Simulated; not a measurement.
# Relaxation around O on the F site in RbScF₄

O on the F site in RbScF₄, a crystal with space group Cmcm: charge state −1, in a supercell of 24 atoms. The atoms were relaxed with r²SCAN.

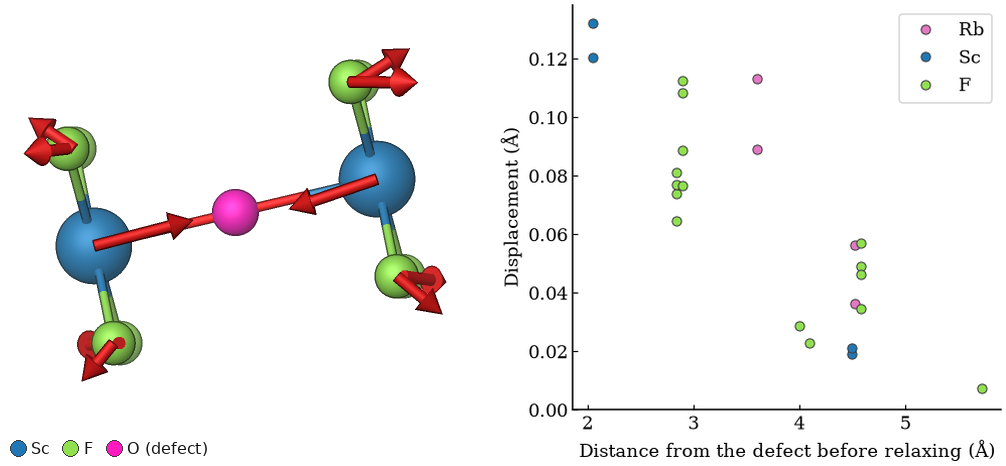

Left: the surroundings of the defect before relaxing, with arrows 11 times as long as the displacements. Right: how far each other atom moves.

The nearest neighbours of the O atom are two Sc. Their distance from it shrinks from 2.05 to 1.92 Å on average. The largest displacement of another atom is 0.13 Å; beyond 3.4 Å, half the shortest distance between a defect and its periodic image, no atom moves by more than 0.12 Å.

The run (relaxation of atoms, r2SCAN, Rb4Sc4OF15, 24 atoms, charge -1, k-mesh 1×1×1, cutoff 500 eV) took 35 s on 2 threads of Arm Neoverse V2, shared host.
